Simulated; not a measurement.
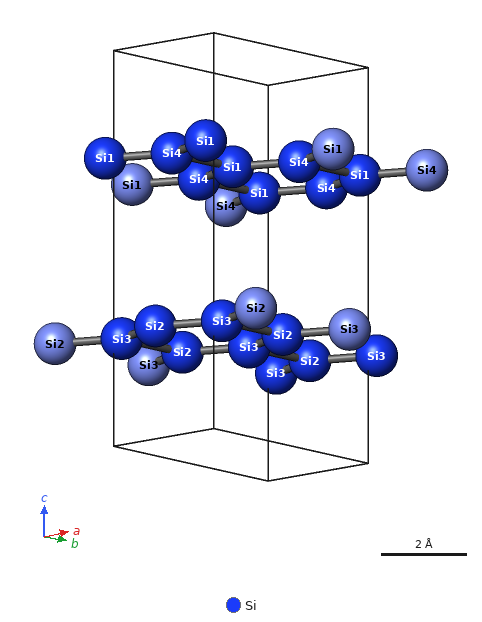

Fig. 1: The input geometry (ball-and-stick view of the cell 2 times as large as that of the calculation, set on its symmetry axes, seen at an oblique angle; neighbours outside the cell are drawn fainter; atoms are numbered from 1 in the order of the input). Near neighbours in the crystal (not all of them lie inside the picture): Si has 3 Si at 1.70 to 2.18 Å.

# Single-point calculation, with input and output: Si

- system: Si (4 atoms in the cell)
- method: DFT PBEsol, scalar-relativistic, plane waves, PAW, no spin polarisation

The structure was made by swapping elements on the sites of another compound; it need not be a known phase. It belongs to a series of runs on one base structure; here: C replaced by Si, lengths x 1.276, a random strain and shift of atoms within the space group. Figures and captions count atoms from 1; the log counts them from 0 in places.

## The program's output
```
Engine: dft, aarch64-unknown-linux-gnu
Pseudopotentials: kind: paw
Pseudopotential: Si, paw, valence charge 4, recommended cutoff 420 eV (normal), Si.paw
Functional definition: PBEsol
  exchange = pbesol_x
  correlation = pbesol_c
Crystal: 4 atoms, lattice volume = 85.082 Å³
Basis set: ecut = 420 eV, 1713 PW (Γ), exchange–correlation on 48×48×144 points (8 copies of the dense FFT grid, shifted against one another)
Bands: 12, of which v1, the nominal top of the filled ones, is band 8 counted from 1 (7 counted from 0)
Symmetry: 8 space group operations
Space group: Cmme (ITA 67), of the structure as read, at distance tolerance 4.4e-5 Å
k-points: 26 of 72
Non-local potential: Si, projectors of the file, l = 0: 2, l = 1: 2, l = 2: 2
PAW form: soft (Blöchl's): semilocal exchange-correlation on the pseudo side does not see the compensation charge
PAW frozen core: Si, regenerated for the run's functional, and the local potential with it (the file was generated under x = pbe(κ = 0.804, μ = 0.2195149727645171), c = pbe(β = 0.06672455060314922))
PAW one-centre angular grid: Si, 110 points (default); XC on 64 Gauss nodes
Initial density: superposition of atomic densities (neutral atoms: chi_scale 0, normalization atom), corrected by the library's trained network
Initial wavefunctions: pseudopotential atomic-orbital guess
Functional: x = pbesol(κ = 0.804, μ = 0.12345679012345678), c = pbesol(β = 0.046)
SCF iter   1: F=—  HF=-2466.602239 eV  |F-HF|=—  |Δ(HF+E_count)|=         —  Δρ=3.58e-3  dr2=7.88e-3  ethr=1.77e-3  ⟨swp⟩=8.6  Hψ=2614  notcnv=0
preconditioner: auto → LDOS  [insulator: Δε(μ)=0.115 eV  Ē_g=8.687 eV  σ=0.100 eV  W_gap=0.58  n_scr=6 (ndim 8)  ℏωp=16.1 eV  f_vac=0.115  D(μ)=1.03/eV (n_scr^D=4)  ε∞_Penn≈4.4  β→1.0]
SCF iter   2: F=—  HF=-2466.604071 eV  |F-HF|=—  |Δ(HF+E_count)|=   1.83e-3  Δρ=8.69e-4  dr2=1.87e-3  ethr=4.92e-5  ⟨swp⟩=2.1  Hψ=774  notcnv=0  defer=1
SCF iter   3: F=—  HF=-2466.604103 eV  |F-HF|=—  |Δ(HF+E_count)|=   3.13e-5  Δρ=5.57e-4  dr2=1.41e-3  ethr=1.17e-5  ⟨swp⟩=2.7  Hψ=528  notcnv=0  defer=1
SCF iter   4: F=—  HF=-2466.603907 eV  |F-HF|=—  |Δ(HF+E_count)|=   1.95e-4  Δρ=2.21e-4  dr2=1.64e-4  ethr=8.83e-6  ⟨swp⟩=2.1  Hψ=403  notcnv=0  defer=1
SCF iter   5: F=—  HF=-2466.603881 eV  |F-HF|=—  |Δ(HF+E_count)|=   2.65e-5  Δρ=4.91e-5  dr2=9.56e-6  ethr=1.03e-6  ⟨swp⟩=2.4  Hψ=423  notcnv=0  defer=1
SCF iter   6: F=—  HF=-2466.603855 eV  |F-HF|=—  |Δ(HF+E_count)|=   2.57e-5  Δρ=5.38e-6  dr2=6.60e-8  ethr=6.25e-10  ⟨swp⟩=7.0  Hψ=2142  notcnv=0
SCF iter   7: F=-2466.603855 eV  HF=-2466.603855 eV  |F-HF|=5.81e-10  |Δ(HF+E_count)|=   2.96e-9  Δρ=8.45e-7  dr2=1.27e-9  ethr=4.13e-10  ⟨swp⟩=3.3  Hψ=1211  notcnv=0
SCF 1 converged in 7 iterations: F = -2466.603855 eV  dr2 = 1.27e-9
  greatest PAW one-centre occupation: 0.774 electrons in one spin orbital (limit 2), on the Si atom at site 3 (counted from 0), in its partial waves of l = 0
```

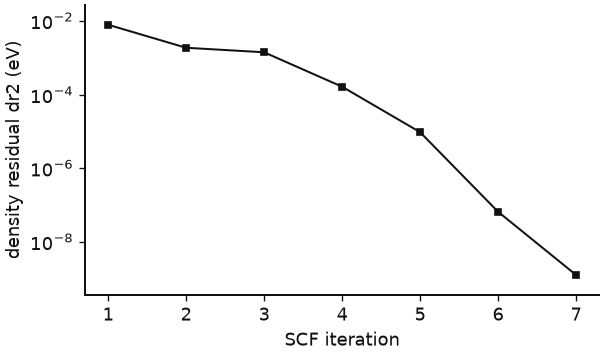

Fig. 2: Convergence of the self-consistent field: density residual dr2 against the SCF iteration. The residual falls at every step.

```
SCF converged after 7 iterations
Free energy (F): -2466.603855 eV
Harris-Foulkes:  -2466.603855 eV  (|F-HF|=5.81e-10)
Internal energy: -2466.598522 eV  (E = F + TS)
E sigma→0 (E₀):  -2466.601188 eV
Entropy (-TS):   -0.005333 eV (-1.333 meV/atom)
Fermi energy:    4.870517 eV
--- Per-component energies (eV) ---
  E_band       = -13.904626
  E_kinetic    = 199.775311
  E_local      = -445.311065  (includes V_loc(G=0)·N_el)
  E_nonlocal   = 139.290762
  E_hartree    = 156.578577
  E_xc         = -235.027715
  E_vxc        = -206.733667  (∫ρ·V_xc dr)
  E_paw        = -2001.433533  (= ΣΔE_a)
  E_vpaw       = -14.083542  (= ΣTr[D̂ρ^β])
  E_aug_tail   = 0.000027  (compensation charges beyond the density's cutoff)
  E_ewald      = -280.597129
  E_core_change = 0.126243  (= ΣΔE_core)
  E_smearing   = -0.005333  (= −TS)
  E_closure    = -0.000000  (closes the sum)
  Σ components = -2466.603855   (vs F -2466.603855, Δ=0.00e0)
--- Forces (eV/Å), atoms counted from 1 ---
  atom   1  Si    -0.00000000   -12.74070513    -0.00482107
  atom   2  Si    -0.00000000   -12.74070513     0.00482107
  atom   3  Si    -0.00000000    12.74070513     0.00482107
  atom   4  Si    -0.00000000    12.74070513    -0.00482107
  max |Σ_I F_I| component: 5.20e-18 eV/Å
--- Stress (GPa, compression-positive) ---
      232.844361       0.000000       0.000000
        0.000000      58.840056       0.000000
        0.000000       0.000000      -0.347350
  P = ⅓ Tr σ = 97.1124 GPa (971.124 kbar)
--- Band table (eV; the first three rows and the last of 26) ---
  k-point 0: bands = ["-8.9684", "-8.8747", "-0.4223", "0.5276", "3.3966", "3.4211", "6.3375", "6.3793", "6.5778", "7.6039", "7.6307", "9.3989"]
  k-point 1: bands = ["-8.9587", "-8.8849", "-0.2680", "0.3045", "3.3985", "3.4195", "6.3653", "6.3767", "7.6064", "7.6284", "7.7891", "8.0874"]
  k-point 2: bands = ["-8.4640", "-8.3711", "0.0619", "0.9960", "1.8021", "1.8472", "4.7008", "4.7083", "7.0251", "7.6593", "7.7499", "10.5385"]
  k-point 25: bands = ["-5.6636", "-5.5958", "-3.0285", "-2.9623", "1.6279", "1.6570", "2.6935", "3.1740", "6.1976", "6.7901", "7.0064", "7.1033"]
```

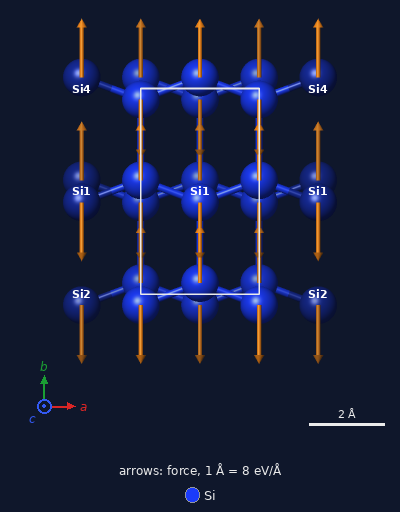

Fig. 3: Forces on the atoms as orange arrows (ball-and-stick view of the cell 2 times as large as that of the calculation, set on its symmetry axes, along the c axis; neighbours outside the cell are drawn fainter; atoms are numbered from 1 in the order of the input). The largest act on all 4 Si atoms (12.74 eV/Å). The geometry is not a stationary point of this energy.

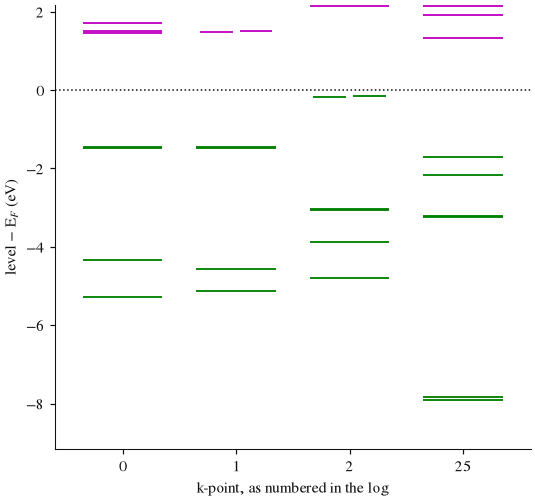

Fig. 4: Kohn–Sham levels near the Fermi level (dotted) at the few k-points that the log prints; levels within 0.02 eV of each other stand side by side. The system is metallic on the full mesh.

This output came from the following input.

## The input
```yaml
crystal:
  lattice:
    - [1.5951666088, -2.774555391, 0.0]
    - [1.5951666088, 2.774555391, 0.0]
    - [0.0, 0.0, 9.6119324533]
  atoms:
    - { symbol: Si, position: [0.0535762062, 0.9464237938, 0.7231003961] }
    - { symbol: Si, position: [0.5535762062, 0.4464237938, 0.2768996039] }
    - { symbol: Si, position: [0.9464237938, 0.0535762062, 0.2768996039] }
    - { symbol: Si, position: [0.4464237938, 0.5535762062, 0.7231003961] }
basis:
  ecutwfc: 420
kpoints:
  mp_grid: { grid: [6, 6, 2] }
hamiltonian:
  xc: pbesol
scf:
  occupations: { method: gaussian, width: 0.1 }
output:
  forces: true
  stress: true
  eigenvalues: true
```

## Key numbers

```csv
quantity,value
outcome,converged
space group (tolerance 0.01 Å),Cmme (67)
electrons treated,16
free energy,−2466.6039 eV
Fermi energy,4.871 eV
gap on the k-point mesh,none (metallic)
pressure,97.11 GPa
largest force (length of the vector),12.741 eV/Å
hardware,"1 thread of an Arm (aarch64) CPU, shared host"
wall time,4.2 s
peak memory,0.32 GiB
```
